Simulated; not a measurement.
# AsF3 (triplet): PBE, r2SCAN, PBE0, B3LYP, wB97M-V, B2PLYP over vertical spin and charge gaps, cc-pVDZ

How well do these functionals follow the top wave-function level for AsF3 (triplet) over vertical spin and charge gaps?

Program: an electronic-structure code, Gaussian basis. Level of theory: cc-pVDZ, all electrons in the functionals, frozen cores in the correlation of double hybrids and RPA. These are calculated values, not measurements.

The runs, in order: PBE, r2SCAN, PBE0, B3LYP, wB97M-V, B2PLYP, at charge 0, triplet; charge 0, singlet; charge 0, quintet; charge 1, doublet; charge 1, quartet.

10 further runs of the same task are left out: 2 for a known fault of the program, 2 that didn't finish, 6 set aside as unsound or not needed. Runs told in other sessions of the task aren't counted.

**1. The system**

The geometry is a PBE0/def2-TZVP stationary point (not a proven minimum). No spin-orbit coupling is included. The filled d shell of As may be among the frozen orbitals whatever the setting's name suggests.

4 atoms, charge 0, spin multiplicity 3.

Atoms are counted from 1 here; the program's logs count them from 0.

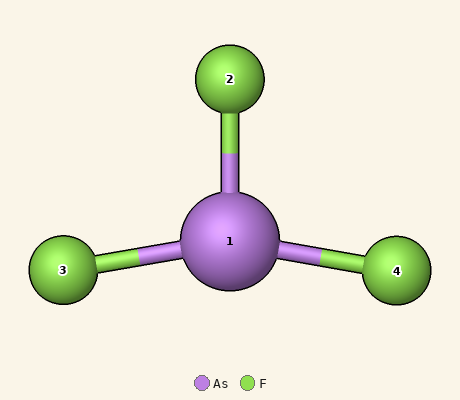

The structure; arsenic purple, fluorine green; atoms are numbered from 1 in the order of the file.

No dispersion term is added; wB97M-V holds VV10 nonlocal correlation. B3LYP takes the VWN-RPA correlation.

The geometry shown and the zero of energy belong to the point charge 0, triplet. The yardstick, RCCSDT(Q), and other wave-function levels (R restricted, U unrestricted, valence and pair active spaces) come from earlier runs.

**2. PBE, charge 0, triplet**

File in.yaml:

```yaml
crystal:
  periodic: [false, false, false]
  atoms:
    - {symbol: As, position_ang: [0.000000, -0.157588, 0.000000]}
    - {symbol: F, position_ang: [0.000000, 1.552094, 0.000000]}
    - {symbol: F, position_ang: [0.000000, -0.465316, 1.753861]}
    - {symbol: F, position_ang: [0.000000, -0.465316, -1.753861]}
basis:
  gaussian: {orbitals: cc-pVDZ}
magnetization: {spin_polarized: true, initial_magnetization: 2}
hamiltonian: {xc: {name: PBE}}
output: {orbitals: {seedname: orbitals}}
```

Run with:

```
dft run in.yaml --threads 1 --pin off --events-out ev --progress --plain --max-ram 4096MiB --backend cpu
```

The program printed (excerpt; [...] marks lines left out):

```text
Functional definition: PBE
  name "PBE"
  cite "Perdew, Burke & Ernzerhof, Phys. Rev. Lett. 77, 3865 (1996) doi:10.1103/PhysRevLett.77.3865"
  parent pbe
[...]
775 factors; their error is unknown
[...]
mean field -68972.99426236 eV, -2534.7107875672 hartree, gradient 2.8e-5 eV, S^2 2.002127; 0 other end points of the search recorded, 0 dependent functions left out
reference -68972.99428330 eV, -2534.7107883365 hartree; 31, 29 occupied and 38, 40 virtual orbitals, 775 factors
Total energy: -68972.99428330 eV, -2534.7107883365 hartree
```

Run time: 1.5 s. Hardware: 1 thread of AMD EPYC 7R13, shared host.

From the report: ⟨S²⟩ of the determinant 2.002 (pure triplet: 2.00).

**3. PBE, charge 0, singlet**

Changes to in.yaml since step 2:

```diff
@@ -9,3 +9,3 @@
   gaussian: {orbitals: cc-pVDZ}
-magnetization: {spin_polarized: true, initial_magnetization: 2}
+magnetization: {spin_polarized: true, initial_magnetization: 0}
 hamiltonian: {xc: {name: PBE}}
```

Launched as before.

The program printed (excerpt; [...] marks lines left out):

```text
Functional definition: PBE
  name "PBE"
  cite "Perdew, Burke & Ernzerhof, Phys. Rev. Lett. 77, 3865 (1996) doi:10.1103/PhysRevLett.77.3865"
  parent pbe
[...]
775 factors; their error is unknown
[...]
mean field -68974.50432415 eV, -2534.7662813145 hartree, gradient 8.6e-6 eV, S^2 0.000000; 4 other end points of the search recorded, 0 dependent functions left out
reference -68974.50434277 eV, -2534.7662819985 hartree; 30, 30 occupied and 39, 39 virtual orbitals, 775 factors
Total energy: -68974.50434277 eV, -2534.7662819985 hartree
```

Run time: 3.3 s. Hardware: 1 thread of AMD EPYC 7R13, shared host.

From the report: ⟨S²⟩ of the determinant 0.000 (pure singlet: 0.00).

From charge 0, triplet: -34.8 kcal/mol.

**4. PBE, charge 0, quintet**

Changes to in.yaml since step 3:

```diff
@@ -9,3 +9,3 @@
   gaussian: {orbitals: cc-pVDZ}
-magnetization: {spin_polarized: true, initial_magnetization: 0}
+magnetization: {spin_polarized: true, initial_magnetization: 4}
 hamiltonian: {xc: {name: PBE}}
```

Same command.

The program printed (excerpt; [...] marks lines left out):

```text
Functional definition: PBE
  name "PBE"
  cite "Perdew, Burke & Ernzerhof, Phys. Rev. Lett. 77, 3865 (1996) doi:10.1103/PhysRevLett.77.3865"
  parent pbe
[...]
775 factors; their error is unknown
[...]
mean field -68964.88678831 eV, -2534.4128433911 hartree, gradient 8.0e-6 eV, S^2 6.002876; 14 other end points of the search recorded, 0 dependent functions left out
reference -68964.88681238 eV, -2534.4128442757 hartree; 32, 28 occupied and 37, 41 virtual orbitals, 775 factors
Total energy: -68964.88681238 eV, -2534.4128442757 hartree
```

Run time: 15 s. Hardware: 1 thread of AMD EPYC 7R13, shared host.

From the report: ⟨S²⟩ of the determinant 6.003 (pure quintet: 6.00).

From charge 0, triplet: +187.0 kcal/mol.

**5. PBE, charge 1, doublet**

Changes to in.yaml since step 4:

```diff
@@ -9,3 +9,4 @@
   gaussian: {orbitals: cc-pVDZ}
-magnetization: {spin_polarized: true, initial_magnetization: 4}
+total_charge: 1
+magnetization: {spin_polarized: true, initial_magnetization: 1}
 hamiltonian: {xc: {name: PBE}}
```

Same command.

The program printed (excerpt; [...] marks lines left out):

```text
Functional definition: PBE
  name "PBE"
  cite "Perdew, Burke & Ernzerhof, Phys. Rev. Lett. 77, 3865 (1996) doi:10.1103/PhysRevLett.77.3865"
  parent pbe
[...]
775 factors; their error is unknown
[...]
mean field -68964.06055140 eV, -2534.3824797447 hartree, gradient 3.1e-6 eV, S^2 0.752555; 0 other end points of the search recorded, 0 dependent functions left out
reference -68964.06056954 eV, -2534.3824804113 hartree; 30, 29 occupied and 39, 40 virtual orbitals, 775 factors
Total energy: -68964.06056954 eV, -2534.3824804113 hartree
```

Wall time 1.5 s (1 thread of AMD EPYC 7R13, shared host).

From the report: ⟨S²⟩ of the determinant 0.753 (pure doublet: 0.75).

From charge 0, triplet: +206.0 kcal/mol.

**6. PBE, charge 1, quartet**

Changes to in.yaml since step 5:

```diff
@@ -10,3 +10,3 @@
 total_charge: 1
-magnetization: {spin_polarized: true, initial_magnetization: 1}
+magnetization: {spin_polarized: true, initial_magnetization: 3}
 hamiltonian: {xc: {name: PBE}}
```

Launched as before.

The program printed (excerpt; [...] marks lines left out):

```text
Functional definition: PBE
  name "PBE"
  cite "Perdew, Burke & Ernzerhof, Phys. Rev. Lett. 77, 3865 (1996) doi:10.1103/PhysRevLett.77.3865"
  parent pbe
[...]
775 factors; their error is unknown
[...]
mean field -68959.46107620 eV, -2534.2134521488 hartree, gradient 1.8e-6 eV, S^2 3.753710; 11 other end points of the search recorded, 0 dependent functions left out
reference -68959.46109654 eV, -2534.2134528962 hartree; 31, 28 occupied and 38, 41 virtual orbitals, 775 factors
Total energy: -68959.46109654 eV, -2534.2134528962 hartree
```

Run time: 16 s. Hardware: 1 thread of AMD EPYC 7R13, shared host.

From the report: ⟨S²⟩ of the determinant 3.754 (pure quartet: 3.75).

From charge 0, triplet: +312.1 kcal/mol.

**7. r2SCAN, charge 0, triplet**

Changes to in.yaml since step 6:

```diff
@@ -9,5 +9,4 @@
   gaussian: {orbitals: cc-pVDZ}
-total_charge: 1
-magnetization: {spin_polarized: true, initial_magnetization: 3}
-hamiltonian: {xc: {name: PBE}}
-output: {orbitals: {seedname: orbitals}}
+magnetization: {spin_polarized: true, initial_magnetization: 2}
+hamiltonian: {xc: {name: r2SCAN}}
+output: {forces: true}
```

The command is unchanged.

The program printed:

```text
Functional definition: r2SCAN
  name "r2SCAN"
  cite "Furness, Kaplan, Ning, Perdew & Sun, J. Phys. Chem. Lett. 11, 8208 (2020) doi:10.1021/acs.jpclett.0c02405"
  cite "Furness, Kaplan, Ning, Perdew & Sun, J. Phys. Chem. Lett. 11, 9248 (2020) doi:10.1021/acs.jpclett.0c03077"
  parent r2scan
  parameter k0 = 0.174
  parameter k1 = 0.065
  parameter a1 = 4.9479
  exchange = r2scan_x(k0 = k0, k1 = k1, a1 = a1)
  correlation = r2scan_c
775 factors; their error is unknown
mean field evaluation 1: about -68982.8752 eV, gradient 3.2e1 eV
mean field evaluation 2: about -68971.5504 eV, gradient 6.6e1 eV
mean field evaluation 4: about -68986.1442 eV, gradient 3.3e0 eV
mean field evaluation 8: about -68986.1484 eV, gradient 2.2e-2 eV
mean field evaluation 16: about -68986.1484 eV, gradient 1.2e-5 eV
mean field -68986.14843403 eV, -2535.1941944596 hartree, gradient 1.2e-5 eV, S^2 2.005572; 0 other end points of the search recorded, 0 dependent functions left out
the calculation of the forces begins
reference -68986.14844029 eV, -2535.1941946897 hartree; 31, 29 occupied and 38, 40 virtual orbitals, 775 factors
Total energy: -68986.14844029 eV, -2535.1941946897 hartree
Atom 0 at     0.000000    -0.157588     0.000000 Å, force    -0.000000    -0.897741    -0.000000 eV/Å
Atom 1 at     0.000000     1.552094     0.000000 Å, force     0.000000     1.154566    -0.000000 eV/Å
Atom 2 at     0.000000    -0.465316     1.753861 Å, force     0.000000    -0.128413     0.732500 eV/Å
Atom 3 at     0.000000    -0.465316    -1.753861 Å, force     0.000000    -0.128413    -0.732500 eV/Å
Dipole moment:     0.000000    -0.191637    -0.000000 e Å
```

Wall time 4.1 s (1 thread of AMD EPYC 7R13, shared host).

From the report: ⟨S²⟩ of the determinant 2.006 (pure triplet: 2.00).

**8. r2SCAN, charge 0, singlet**

Changes to in.yaml since step 7:

```diff
@@ -9,3 +9,3 @@
   gaussian: {orbitals: cc-pVDZ}
-magnetization: {spin_polarized: true, initial_magnetization: 2}
+magnetization: {spin_polarized: true, initial_magnetization: 0}
 hamiltonian: {xc: {name: r2SCAN}}
```

The command is unchanged.

The program printed (excerpt; [...] marks lines left out):

```text
Functional definition: r2SCAN
  name "r2SCAN"
  cite "Furness, Kaplan, Ning, Perdew & Sun, J. Phys. Chem. Lett. 11, 8208 (2020) doi:10.1021/acs.jpclett.0c02405"
  cite "Furness, Kaplan, Ning, Perdew & Sun, J. Phys. Chem. Lett. 11, 9248 (2020) doi:10.1021/acs.jpclett.0c03077"
  parent r2scan
[...]
775 factors; their error is unknown
[...]
Total energy: -68987.31270377 eV, -2535.2369805837 hartree
Atom 0 at     0.000000    -0.157588     0.000000 Å, force    -0.000000    -2.250250    -0.000000 eV/Å
Atom 1 at     0.000000     1.552094     0.000000 Å, force     0.000000     1.292922    -0.000000 eV/Å
Atom 2 at     0.000000    -0.465316     1.753861 Å, force     0.000000     0.478664     1.681201 eV/Å
Atom 3 at     0.000000    -0.465316    -1.753861 Å, force     0.000000     0.478664    -1.681201 eV/Å
Dipole moment:     0.000000    -0.074452    -0.000000 e Å
```

Wall time 9 s (1 thread of AMD EPYC 7R13, shared host).

From the report: ⟨S²⟩ of the determinant 0.000 (pure singlet: 0.00).

From charge 0, triplet: -26.8 kcal/mol.

**9. r2SCAN, charge 0, quintet**

Changes to in.yaml since step 8:

```diff
@@ -9,4 +9,3 @@
   gaussian: {orbitals: cc-pVDZ}
-magnetization: {spin_polarized: true, initial_magnetization: 0}
+magnetization: {spin_polarized: true, initial_magnetization: 4}
 hamiltonian: {xc: {name: r2SCAN}}
-output: {forces: true}
```

Same command.

The program printed (excerpt; [...] marks lines left out):

```text
Functional definition: r2SCAN
  name "r2SCAN"
  cite "Furness, Kaplan, Ning, Perdew & Sun, J. Phys. Chem. Lett. 11, 8208 (2020) doi:10.1021/acs.jpclett.0c02405"
  cite "Furness, Kaplan, Ning, Perdew & Sun, J. Phys. Chem. Lett. 11, 9248 (2020) doi:10.1021/acs.jpclett.0c03077"
  parent r2scan
[...]
775 factors; their error is unknown
[...]
mean field -68977.84172704 eV, -2534.8889286083 hartree, gradient 4.5e-6 eV, S^2 6.007680; 14 other end points of the search recorded, 0 dependent functions left out
reference -68977.84173420 eV, -2534.8889288713 hartree; 32, 28 occupied and 37, 41 virtual orbitals, 775 factors
Total energy: -68977.84173420 eV, -2534.8889288713 hartree
```

Wall time 41 s (1 thread of AMD EPYC 7R13, shared host).

From the report: ⟨S²⟩ of the determinant 6.008 (pure quintet: 6.00).

From charge 0, triplet: +191.6 kcal/mol.

**10. r2SCAN, charge 1, doublet**

Changes to in.yaml since step 9:

```diff
@@ -9,3 +9,4 @@
   gaussian: {orbitals: cc-pVDZ}
-magnetization: {spin_polarized: true, initial_magnetization: 4}
+total_charge: 1
+magnetization: {spin_polarized: true, initial_magnetization: 1}
 hamiltonian: {xc: {name: r2SCAN}}
```

Launched as before.

The program printed (excerpt; [...] marks lines left out):

```text
Functional definition: r2SCAN
  name "r2SCAN"
  cite "Furness, Kaplan, Ning, Perdew & Sun, J. Phys. Chem. Lett. 11, 8208 (2020) doi:10.1021/acs.jpclett.0c02405"
  cite "Furness, Kaplan, Ning, Perdew & Sun, J. Phys. Chem. Lett. 11, 9248 (2020) doi:10.1021/acs.jpclett.0c03077"
  parent r2scan
[...]
775 factors; their error is unknown
[...]
mean field -68976.69836079 eV, -2534.8469106737 hartree, gradient 2.3e-5 eV, S^2 0.757680; 0 other end points of the search recorded, 0 dependent functions left out
reference -68976.69836625 eV, -2534.8469108742 hartree; 30, 29 occupied and 39, 40 virtual orbitals, 775 factors
Total energy: -68976.69836625 eV, -2534.8469108742 hartree
```

Wall time 3.6 s (1 thread of AMD EPYC 7R13, shared host).

From the report: ⟨S²⟩ of the determinant 0.758 (pure doublet: 0.75).

From charge 0, triplet: +217.9 kcal/mol.

**11. r2SCAN, charge 1, quartet**

Changes to in.yaml since step 10:

```diff
@@ -10,3 +10,3 @@
 total_charge: 1
-magnetization: {spin_polarized: true, initial_magnetization: 1}
+magnetization: {spin_polarized: true, initial_magnetization: 3}
 hamiltonian: {xc: {name: r2SCAN}}
```

Launched as before.

The program printed (excerpt; [...] marks lines left out):

```text
Functional definition: r2SCAN
  name "r2SCAN"
  cite "Furness, Kaplan, Ning, Perdew & Sun, J. Phys. Chem. Lett. 11, 8208 (2020) doi:10.1021/acs.jpclett.0c02405"
  cite "Furness, Kaplan, Ning, Perdew & Sun, J. Phys. Chem. Lett. 11, 9248 (2020) doi:10.1021/acs.jpclett.0c03077"
  parent r2scan
[...]
775 factors; their error is unknown
[...]
mean field -68972.16421613 eV, -2534.6802839306 hartree, gradient 2.3e-6 eV, S^2 3.759297; 10 other end points of the search recorded, 0 dependent functions left out
reference -68972.16422227 eV, -2534.6802841564 hartree; 31, 28 occupied and 38, 41 virtual orbitals, 775 factors
Total energy: -68972.16422227 eV, -2534.6802841564 hartree
```

It took 56 s on 1 thread of AMD EPYC 7R13, shared host.

From the report: ⟨S²⟩ of the determinant 3.759 (pure quartet: 3.75).

From charge 0, triplet: +322.5 kcal/mol.

**12. PBE0, charge 0, triplet**

Changes to in.yaml since step 11:

```diff
@@ -9,4 +9,4 @@
   gaussian: {orbitals: cc-pVDZ}
-total_charge: 1
-magnetization: {spin_polarized: true, initial_magnetization: 3}
-hamiltonian: {xc: {name: r2SCAN}}
+magnetization: {spin_polarized: true, initial_magnetization: 2}
+hamiltonian: {xc: {name: PBE0}}
+output: {forces: true, orbitals: {seedname: orbitals}}
```

The command is unchanged.

The program printed:

```text
Functional definition: PBE0
  name "PBE0"
  cite "Adamo & Barone, J. Chem. Phys. 110, 6158 (1999) doi:10.1063/1.478522"
  cite "Perdew, Burke & Ernzerhof, Phys. Rev. Lett. 77, 3865 (1996) doi:10.1103/PhysRevLett.77.3865"
  parent pbe
  parameter a = 0.25
  parameter kappa = 0.804
  parameter beta = 0.06672455060314922
  exchange = (1 - a)*pbe_x(kappa = kappa, mu = beta*pi^2/3) + a*exact_x
  correlation = pbe_c(beta = beta)
716 factors; integrals over basis functions are off by at most 7.1e-4 eV
mean field evaluation 1: about -68971.2166 eV, gradient 3.1e1 eV
mean field evaluation 2: about -68965.5937 eV, gradient 5.2e1 eV
mean field evaluation 4: about -68974.4220 eV, gradient 1.6e0 eV
mean field evaluation 8: about -68974.4649 eV, gradient 8.0e-2 eV
mean field evaluation 16: about -68974.4650 eV, gradient 5.4e-5 eV
mean field -68974.46500278 eV, -2534.7648362804 hartree, gradient 5.4e-5 eV, S^2 2.006211; 0 other end points of the search recorded, 0 dependent functions left out
the calculation of the forces begins
reference -68974.46501842 eV, -2534.7648368552 hartree; 31, 29 occupied and 38, 40 virtual orbitals, 716 factors
Total energy: -68974.46501842 eV, -2534.7648368552 hartree
Atom 0 at     0.000000    -0.157588     0.000000 Å, force    -0.000000    -0.725118    -0.000000 eV/Å
Atom 1 at     0.000000     1.552094     0.000000 Å, force     0.000000     0.950182    -0.000000 eV/Å
Atom 2 at     0.000000    -0.465316     1.753861 Å, force     0.000000    -0.112532     0.594534 eV/Å
Atom 3 at     0.000000    -0.465316    -1.753861 Å, force     0.000000    -0.112532    -0.594534 eV/Å
Dipole moment:     0.000000    -0.205448    -0.000000 e Å
```

It took 2.9 s on 1 thread of AMD EPYC 7R13, shared host.

From the report: ⟨S²⟩ of the determinant 2.006 (pure triplet: 2.00).

(Part 1 of 3 ends here.)
